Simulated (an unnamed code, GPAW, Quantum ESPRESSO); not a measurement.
# Angle-resolved view of monolayer TlI, part 4 of 6

Wanted: the bands by layer, the work function or ionisation potential, and valence spectra of monolayer TlI. Spin–orbit coupling is left out of the bands unless a step names it.

unnamed code, Quantum ESPRESSO 7.5 and GPAW 26.7.0; DFT, LDA, plane-wave PAW, default files, scalar-relativistic (the session's first sound run).

So far. Step 4 (Bands by layer): The largest force component on a free atom is 0.070 eV/Å. The relaxation held a dispersion term that this run leaves out, so the two needn't agree; the term doesn't enter the levels.

### Step 7. Projected DOS and spectra

Level of this step: DFT, LDA, plane waves, ultrasoft GBRV pseudopotentials, scalar-relativistic (Quantum ESPRESSO).

projwfc.x splits the states by atom and shell, which the spectra need, since each shell has its own cross section.

The input, projwfc.in:

```
&projwfc
  prefix = 'pes'
  outdir = './tmp'
  filpdos = 'pes'
  ngauss = 0
  degauss = 0.00882
  DeltaE = 0.05
  Emin = -30.34
  Emax = 11.66
/
```

On the command line:

```bash
OMP_NUM_THREADS=1 mpirun -n 4 projwfc.x -in projwfc.in > projwfc.out
```

Log:

```text
[banner, memory and clock lines left out]
Program PROJWFC v.7.5 starts

          URL

     ./tmp/pes.save/

     IMPORTANT: XC functional enforced from input :
     Exchange-correlation= PZ
                           (   1   1   0   0   0   0   0)
     Any further DFT definition will be discarded
     Please, verify this is what you really want

     Check: negative core charge=   -0.000004

     negative rho (up, down):  1.008E-01 0.000E+00

     Gaussian broadening (read from input): ngauss,degauss=   0    0.008820

     Calling projwave ....
     one sub-group per band group will be used

     linear algebra parallelized on   4 procs

  Problem Sizes
  natomwfc =           26
  nx       =           13
  nbnd     =           30
  nkstot   =           16
  npwx     =         3275
  nkb      =           72

     Atomic states used for projection
     (read from pseudopotential files):

     state #   1: atom   1 (Tl ), wfc  1 (l=2 m= 1)
     state #   2: atom   1 (Tl ), wfc  1 (l=2 m= 2)
     state #   3: atom   1 (Tl ), wfc  1 (l=2 m= 3)
     state #   4: atom   1 (Tl ), wfc  1 (l=2 m= 4)
     state #   5: atom   1 (Tl ), wfc  1 (l=2 m= 5)
     state #   6: atom   1 (Tl ), wfc  2 (l=0 m= 1)
     state #   7: atom   1 (Tl ), wfc  3 (l=1 m= 1)
     state #   8: atom   1 (Tl ), wfc  3 (l=1 m= 2)
     state #   9: atom   1 (Tl ), wfc  3 (l=1 m= 3)
     state #  10: atom   2 (I  ), wfc  1 (l=0 m= 1)
     state #  11: atom   2 (I  ), wfc  2 (l=1 m= 1)
     state #  12: atom   2 (I  ), wfc  2 (l=1 m= 2)
     state #  13: atom   2 (I  ), wfc  2 (l=1 m= 3)
     state #  14: atom   3 (I  ), wfc  1 (l=0 m= 1)
     state #  15: atom   3 (I  ), wfc  2 (l=1 m= 1)
     state #  16: atom   3 (I  ), wfc  2 (l=1 m= 2)
     state #  17: atom   3 (I  ), wfc  2 (l=1 m= 3)
     state #  18: atom   4 (Tl ), wfc  1 (l=2 m= 1)
     state #  19: atom   4 (Tl ), wfc  1 (l=2 m= 2)
     state #  20: atom   4 (Tl ), wfc  1 (l=2 m= 3)
     state #  21: atom   4 (Tl ), wfc  1 (l=2 m= 4)
     state #  22: atom   4 (Tl ), wfc  1 (l=2 m= 5)
     state #  23: atom   4 (Tl ), wfc  2 (l=0 m= 1)
     state #  24: atom   4 (Tl ), wfc  3 (l=1 m= 1)
     state #  25: atom   4 (Tl ), wfc  3 (l=1 m= 2)
     state #  26: atom   4 (Tl ), wfc  3 (l=1 m= 3)

 k =   0.0000000000  0.0000000000  0.0000000000
==== e(   1) =   -13.85226 eV ====
     psi = 0.437*[#  10]+0.437*[#  14]+0.042*[#   6]+0.042*[#  23]+0.021*[#   7]
          +0.021*[#  24]
    |psi|^2 = 1.000
==== e(   2) =   -13.67423 eV ====
     psi = 0.422*[#  10]+0.422*[#  14]+0.059*[#   1]+0.059*[#  18]+0.014*[#   7]
          +0.014*[#  24]+0.005*[#   6]+0.005*[#  23]
    |psi|^2 = 1.000
==== e(   3) =   -12.09749 eV ====
     psi = 0.430*[#   1]+0.430*[#  18]+0.067*[#   4]+0.067*[#  21]+0.002*[#  11]
          +0.002*[#  15]
    |psi|^2 = 1.000
==== e(   4) =   -12.06939 eV ====
     psi = 0.482*[#   4]+0.482*[#  21]+0.017*[#   1]+0.017*[#  18]
    |psi|^2 = 1.000
==== e(   5) =   -12.05170 eV ====
     psi = 0.500*[#   5]+0.500*[#  22]
    |psi|^2 = 1.000
==== e(   6) =   -12.05121 eV ====
     psi = 0.500*[#   3]+0.500*[#  20]
    |psi|^2 = 1.000
==== e(   7) =   -12.04520 eV ====
     psi = 0.432*[#   4]+0.432*[#  21]+0.067*[#   1]+0.067*[#  18]
    |psi|^2 = 1.000
==== e(   8) =   -12.04281 eV ====
     psi = 0.499*[#   2]+0.499*[#  19]
    |psi|^2 = 1.000
==== e(   9) =   -12.04131 eV ====
     psi = 0.500*[#   5]+0.500*[#  22]
    |psi|^2 = 1.000
==== e(  10) =   -12.03205 eV ====
     psi = 0.500*[#   3]+0.500*[#  20]
    |psi|^2 = 1.000
==== e(  11) =   -12.01422 eV ====
     psi = 0.500*[#   2]+0.500*[#  19]
    |psi|^2 = 1.000
==== e(  12) =   -11.84884 eV ====
     psi = 0.422*[#   1]+0.422*[#  18]+0.056*[#  10]+0.056*[#  14]+0.018*[#   4]
          +0.018*[#  21]+0.002*[#   7]+0.002*[#  11]+0.002*[#  15]+0.002*[#  24]
          +0.001*[#   6]+0.001*[#  23]
    |psi|^2 = 1.000
==== e(  13) =    -6.73153 eV ====
     psi = 0.429*[#   6]+0.429*[#  23]+0.059*[#  11]+0.059*[#  15]+0.008*[#  10]
          +0.008*[#  14]+0.003*[#   7]+0.003*[#  24]
    |psi|^2 = 0.998
==== e(  14) =    -6.32645 eV ====
     psi = 0.386*[#   6]+0.386*[#  23]+0.055*[#  11]+0.055*[#  15]+0.048*[#  10]
          +0.048*[#  14]+0.009*[#   7]+0.009*[#  24]
    |psi|^2 = 1.000
==== e(  15) =    -4.20087 eV ====
     psi = 0.385*[#  12]+0.385*[#  16]+0.114*[#   8]+0.114*[#  25]
    |psi|^2 = 0.998
==== e(  16) =    -4.01869 eV ====
     psi = 0.303*[#  11]+0.303*[#  15]+0.121*[#   7]+0.121*[#  24]+0.072*[#   6]
          +0.072*[#  23]+0.002*[#   1]+0.002*[#  18]
    |psi|^2 = 0.994
[...]
psi = 0.434*[#  12]+0.434*[#  16]+0.065*[#   8]+0.065*[#  25]
[...]
psi = 0.431*[#  13]+0.431*[#  17]+0.068*[#   9]+0.068*[#  26]
[...]
psi = 0.470*[#  13]+0.470*[#  17]+0.029*[#   9]+0.029*[#  26]
[...]
psi = 0.436*[#  11]+0.436*[#  15]+0.056*[#   6]+0.056*[#  23]+0.004*[#   7]
          +0.004*[#  24]+0.001*[#   1]+0.001*[#  18]
[...]
psi = 0.462*[#   7]+0.462*[#  24]+0.013*[#  10]+0.013*[#  14]+0.006*[#   6]
          +0.006*[#  23]+0.001*[#  11]+0.001*[#  15]
[...]
psi = 0.216*[#   7]+0.216*[#  24]+0.079*[#  11]+0.079*[#  15]+0.008*[#  10]
          +0.008*[#  14]
[...]
psi = 0.122*[#   7]+0.122*[#  24]+0.053*[#  11]+0.053*[#  15]+0.005*[#  10]
          +0.005*[#  14]
[...]
psi = 0.423*[#   8]+0.423*[#  25]+0.063*[#  12]+0.063*[#  16]
[...]
psi = 0.461*[#   9]+0.461*[#  26]+0.028*[#  13]+0.028*[#  17]
[...]
psi = 0.006*[#   7]+0.006*[#  24]
[...]
psi = 0.421*[#   9]+0.421*[#  26]+0.068*[#  13]+0.068*[#  17]
[...]
psi = 0.370*[#   8]+0.370*[#  25]+0.111*[#  12]+0.111*[#  16]
[...]
psi = 0.005*[#   7]+0.005*[#  24]+0.004*[#  11]+0.004*[#  15]
[...]
k =   0.0000000000  0.1911013858  0.0000000000
[...]
psi = 0.428*[#  10]+0.428*[#  14]+0.031*[#   6]+0.031*[#  23]+0.020*[#   9]
          +0.020*[#  26]+0.018*[#   7]+0.018*[#  24]
[...]
psi = 0.419*[#  10]+0.419*[#  14]+0.054*[#   1]+0.054*[#  18]+0.013*[#   7]
          +0.013*[#  24]+0.011*[#   9]+0.011*[#  26]+0.002*[#   6]+0.002*[#  23]

[...]
psi = 0.466*[#   1]+0.466*[#  18]+0.029*[#   4]+0.029*[#  21]+0.002*[#  11]
          +0.002*[#  15]+0.002*[#   3]+0.002*[#  20]
[...]
psi = 0.487*[#   5]+0.487*[#  22]+0.012*[#   2]+0.012*[#  19]+0.001*[#  12]
          +0.001*[#  16]
[...]
k =   0.1666666667  0.3822027717  0.0000000000
[...]
+0.007*[#   1]+0.007*[#  18]+0.005*[#   8]+0.005*[#  25]
[...]
+0.001*[#  10]+0.001*[#  14]+0.001*[#  13]+0.001*[#  17]
[...]
+0.007*[#  10]+0.007*[#  14]+0.001*[#  12]+0.001*[#  16]
[...]
+0.001*[#   5]+0.001*[#  22]+0.001*[#   7]+0.001*[#  24]
[...]
+0.019*[#   7]+0.019*[#  24]+0.002*[#   9]+0.002*[#  26]
[...]
+0.001*[#   8]+0.001*[#  25]+0.001*[#   9]+0.001*[#  26]
[...]
+0.004*[#   6]+0.004*[#  23]+0.001*[#  12]+0.001*[#  16]
[...]
+0.008*[#  13]+0.008*[#  17]+0.003*[#   6]+0.003*[#  23]
[...]
+0.013*[#  12]+0.013*[#  16]+0.001*[#  10]+0.001*[#  14]
[...]
k =   0.1666666667 -0.5733041575  0.0000000000
[...]
+0.002*[#   9]+0.002*[#  26]+0.002*[#   3]+0.002*[#  20]
[...]
psi = 0.004*[#   9]+0.004*[#  26]
[...]
psi = 0.004*[#   9]+0.004*[#  26]
[...]
k =   0.3333333333  0.0000000000  0.0000000000
[...]
k =   0.3333333333  0.1911013858  0.0000000000
[...]
psi = 0.002*[#   9]+0.002*[#  26]
[...]
k =   0.3333333333  0.3822027717  0.0000000000
[...]
psi = 0.001*[#   9]+0.001*[#  26]
[...]
k =   0.3333333333 -0.5733041575  0.0000000000
[...]
psi = 0.004*[#   7]+0.004*[#  24]
[...]
psi = 0.004*[#   7]+0.004*[#  24]
[...]
k =  -0.5000000000  0.0000000000  0.0000000000
[...]
k =  -0.5000000000  0.1911013858  0.0000000000
[...]
+0.004*[#   6]+0.004*[#  23]
[...]
+0.004*[#   6]+0.004*[#  23]
[...]
k =  -0.5000000000  0.3822027717  0.0000000000
[...]
+0.004*[#   6]+0.004*[#  23]
[...]
+0.004*[#   6]+0.004*[#  23]
[...]
+0.001*[#  11]+0.001*[#  15]
[...]
+0.001*[#  11]+0.001*[#  15]
[...]
+0.001*[#  19]+0.001*[#  24]
[...]
+0.001*[#  19]+0.001*[#  24]
[...]
+0.013*[#  11]+0.013*[#  15]+0.002*[#  10]+0.002*[#  14]
[...]
+0.013*[#  11]+0.013*[#  15]+0.002*[#  10]+0.002*[#  14]
[...]
+0.006*[#  13]+0.006*[#  17]+0.003*[#   8]+0.003*[#  25]
[...]
+0.006*[#  13]+0.006*[#  17]+0.003*[#   8]+0.003*[#  25]
[...]
+0.001*[#  23]
[...]
+0.038*[#  15]+0.033*[#   8]+0.033*[#  25]+0.017*[#  10]+0.017*[#  14]
          +0.011*[#  12]+0.011*[#  16]+0.009*[#  13]+0.009*[#  17]+0.001*[#   6]
          +0.001*[#  23]
[...]
+0.081*[#  24]+0.052*[#   8]+0.052*[#  25]+0.015*[#  11]+0.015*[#  15]
          +0.005*[#  13]+0.005*[#  17]+0.001*[#   6]+0.001*[#  23]
[...]
+0.081*[#  24]+0.052*[#   8]+0.052*[#  25]+0.015*[#  11]+0.015*[#  15]
          +0.005*[#  13]+0.005*[#  17]+0.001*[#   6]+0.001*[#  23]
[...]
+0.060*[#  26]+0.036*[#  12]+0.036*[#  16]+0.008*[#  10]+0.008*[#  14]
          +0.008*[#   7]+0.008*[#  24]+0.002*[#  11]+0.002*[#  15]
[...]
+0.060*[#  26]+0.036*[#  12]+0.036*[#  16]+0.008*[#  10]+0.008*[#  14]
          +0.008*[#   7]+0.008*[#  24]+0.002*[#  11]+0.002*[#  15]
[...]
+0.001*[#  17]
[...]
+0.001*[#  17]
[...]
psi = 0.002*[#   7]+0.002*[#  24]
[...]
psi = 0.002*[#   7]+0.002*[#  24]
[...]
k =  -0.5000000000 -0.5733041575  0.0000000000
[...]
+0.017*[#  18]+0.013*[#   7]+0.013*[#  24]+0.004*[#   6]+0.004*[#  23]

[...]
+0.017*[#  18]+0.013*[#   7]+0.013*[#  24]+0.004*[#   6]+0.004*[#  23]

[...]
+0.002*[#  15]
[...]
+0.002*[#  15]
[...]
psi = 0.404*[#   3]+0.404*[#  20]+0.096*[#   2]+0.096*[#  19]
[...]
psi = 0.404*[#   3]+0.404*[#  20]+0.096*[#   2]+0.096*[#  19]
[...]
psi = 0.404*[#   2]+0.404*[#  19]+0.096*[#   3]+0.096*[#  20]
[...]
psi = 0.404*[#   2]+0.404*[#  19]+0.096*[#   3]+0.096*[#  20]
[...]
psi = 0.499*[#   4]+0.499*[#  21]
[...]
psi = 0.499*[#   4]+0.499*[#  21]
[...]
+0.005*[#  14]
[...]
+0.005*[#  14]
[...]
psi = 0.387*[#  11]+0.387*[#  15]+0.056*[#   6]+0.056*[#  23]+0.053*[#   7]
          +0.053*[#  24]+0.001*[#   1]+0.001*[#  18]
[...]
psi = 0.387*[#  11]+0.387*[#  15]+0.056*[#   6]+0.056*[#  23]+0.053*[#   7]
          +0.053*[#  24]+0.001*[#   1]+0.001*[#  18]
[...]
psi = 0.418*[#   7]+0.418*[#  24]+0.051*[#  11]+0.051*[#  15]+0.013*[#  10]
          +0.013*[#  14]+0.002*[#   6]+0.002*[#  23]
[...]
psi = 0.418*[#   7]+0.418*[#  24]+0.051*[#  11]+0.051*[#  15]+0.013*[#  10]
          +0.013*[#  14]+0.002*[#   6]+0.002*[#  23]
[...]
==== e(  23) =     2.68597 eV ====
     psi = 0.313*[#   9]+0.313*[#  26]+0.123*[#  12]+0.123*[#  16]+0.046*[#   8]
          +0.046*[#  25]+0.005*[#  13]+0.005*[#  17]
    |psi|^2 = 0.976
==== e(  24) =     2.68597 eV ====
     psi = 0.313*[#   9]+0.313*[#  26]+0.123*[#  12]+0.123*[#  16]+0.046*[#   8]
          +0.046*[#  25]+0.005*[#  13]+0.005*[#  17]
    |psi|^2 = 0.976
==== e(  25) =     3.65402 eV ====
     psi = 0.005*[#   8]+0.005*[#  25]+0.002*[#   9]+0.002*[#  26]
    |psi|^2 = 0.016
==== e(  26) =     3.65403 eV ====
     psi = 0.005*[#   8]+0.005*[#  25]+0.002*[#   9]+0.002*[#  26]
    |psi|^2 = 0.016
==== e(  27) =     3.89117 eV ====
     psi = 0.304*[#   8]+0.304*[#  25]+0.122*[#  13]+0.122*[#  17]+0.028*[#   9]
          +0.028*[#  26]+0.026*[#  12]+0.026*[#  16]
    |psi|^2 = 0.959
==== e(  28) =     3.89117 eV ====
     psi = 0.304*[#   8]+0.304*[#  25]+0.122*[#  13]+0.122*[#  17]+0.028*[#   9]
          +0.028*[#  26]+0.026*[#  12]+0.026*[#  16]
    |psi|^2 = 0.959
==== e(  29) =     5.69548 eV ====
     psi = 0.006*[#   8]+0.006*[#  25]+0.004*[#  13]+0.004*[#  17]
    |psi|^2 = 0.021
==== e(  30) =     5.69652 eV ====
     psi = 0.005*[#   8]+0.005*[#  25]+0.004*[#  13]+0.004*[#  17]
    |psi|^2 = 0.021

Lowdin Charges:

     Atom #   1: total charge =  12.9457, s =  1.9598,
     Atom #   1: total charge =  12.9457, p =  0.9882, pz=  0.3169, px=  0.3562, py=  0.3151,
     Atom #   1: total charge =  12.9457, d =  9.9977, dz2=  1.9990, dxz=  1.9998, dyz=  1.9998, dx2-y2=  1.9997, dxy=  1.9993,
     Atom #   2: total charge =   7.0287, s =  1.8501,
     Atom #   2: total charge =   7.0287, p =  5.1786, pz=  1.7389, px=  1.6947, py=  1.7450,
     Atom #   2: total charge =   7.0287, d =  0.0000, dz2=  0.0000, dxz=  0.0000, dyz=  0.0000, dx2-y2=  0.0000, dxy=  0.0000,
     Atom #   3: total charge =   7.0287, s =  1.8501,
     Atom #   3: total charge =   7.0287, p =  5.1786, pz=  1.7389, px=  1.6947, py=  1.7450,
     Atom #   3: total charge =   7.0287, d =  0.0000, dz2=  0.0000, dxz=  0.0000, dyz=  0.0000, dx2-y2=  0.0000, dxy=  0.0000,
     Atom #   4: total charge =  12.9457, s =  1.9598,
     Atom #   4: total charge =  12.9457, p =  0.9882, pz=  0.3169, px=  0.3562, py=  0.3151,
     Atom #   4: total charge =  12.9457, d =  9.9977, dz2=  1.9990, dxz=  1.9998, dyz=  1.9998, dx2-y2=  1.9997, dxy=  1.9993,
     Spilling Parameter:   0.0013
```

This step gave:

- gap from the DOS mesh: 2.099 eV

The DOS has structure finer than the step of the table below, so its rows give means over 1 eV, whole bins alone (the curve runs from -12.2 to 5.49 eV). Peaks (eV: height): total -11.7: 14.3, -10.1: 71; Tl 5d -10.1: 70.6; I 5p -5.0: 1.54, -1.7: 5.67, -1.3: 6.89, -0.5: 5.35; Tl 6s -4.9: 5.37, -0.5: 1.36; I 5s -11.7: 12.0.

Table of DOS by E, zero at the valence-band maximum; means over each step; values in states/eV/cell:

```
E (eV)   total    Tl 5d     I 5p    Tl 6s     I 5s    Tl 6p
   -11   0.216   0.0170   1.6e-4  0.00126    0.181   0.0174
   -10    20.0     19.7   0.0403  0.00333    0.234   0.0228
    -9       0        0        0        0        0        0
    -8       0        0        0        0        0        0
    -7       0        0        0        0        0        0
    -6  0.0183        0  0.00511   0.0129   1.8e-4   7.2e-5
    -5    3.82  0.00433    0.830     2.84   0.0822   0.0548
    -4   0.161   1.0e-4   0.0219    0.126   0.0110  0.00222
    -3   0.453   8.9e-4    0.304  0.00602   4.5e-4    0.140
    -2    4.18   0.0145     3.20    0.102  0.00905    0.833
    -1    5.95   0.0196     4.92    0.463   0.0130    0.515
     0    1.42  0.00266     1.03    0.298  0.00417   0.0800
     1       0        0        0        0        0        0
     2   0.214        0  0.00799  0.00209   0.0186    0.178
     3    2.99   6.2e-4    0.149   0.0289    0.187     2.52
     4    5.13  0.00136    0.640   0.0249   0.0658     4.10
```

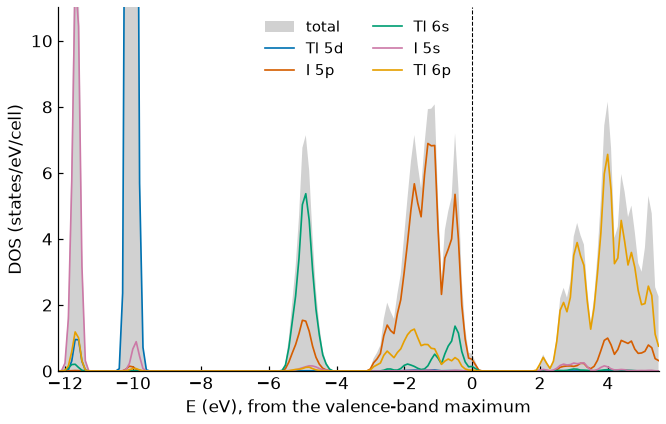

DOS against E. The peaks of deep states run off the scale.

Maxima picked by a test of local sharpness, so broad peaks and shoulders can be missing; peaks within 0.45 eV of a curve's cut are left out. Valence peaks, by row:

```
photon energy (eV)  binding energy (eV)  height (% of the maximum within 13 eV)  main shell  its share (%)
              21.2                4.931                                   15.71        I 5p          77.92
              21.2                1.331                                     100        I 5p          95.38
               100                10.03                                     100       Tl 5d          99.49
              1487                10.03                                     100       Tl 5d          98.88
              1487                4.931                                   5.563       Tl 6s           51.7
              1487                1.331                                   12.97        I 5p          90.16
              5950                10.03                                     100       Tl 5d          98.04
              5950                4.931                                   9.717       Tl 6s          68.01
              5950                1.281                                   15.55        I 5p          85.71
              8048                10.03                                     100       Tl 5d          97.43
              8048                4.931                                   12.66       Tl 6s           72.9
              8048                1.281                                   17.48        I 5p          83.94
```

Spectra as before, but with a recipe of its own (widths, and in some runs the light), which changes peak heights and what is resolved: Gaussian 0.6 eV, Lorentzian 0.05 eV plus 0.08 times the binding energy, linear light, analyser at 30°, emission 60° from the normal, Fermi edge at 20 K; some photon energies differ too.

(Continued in part 5 of 6.)

[Logs are printed without paths, hosts, clocks, repeated set-up lines and the standing remarks that a program may print on its own settings, such as how far it seeks lower states.]

[Hosts, paths, dates, database ids (printed as entryN), source tags and the programs' standing remarks are cut or masked in the printed files.]

[Maps of the electrostatic potential energy from the unnamed code leave out the sawtooth potential of an applied field or a dipole correction, so their vacuum need not be flat; work functions include it.]
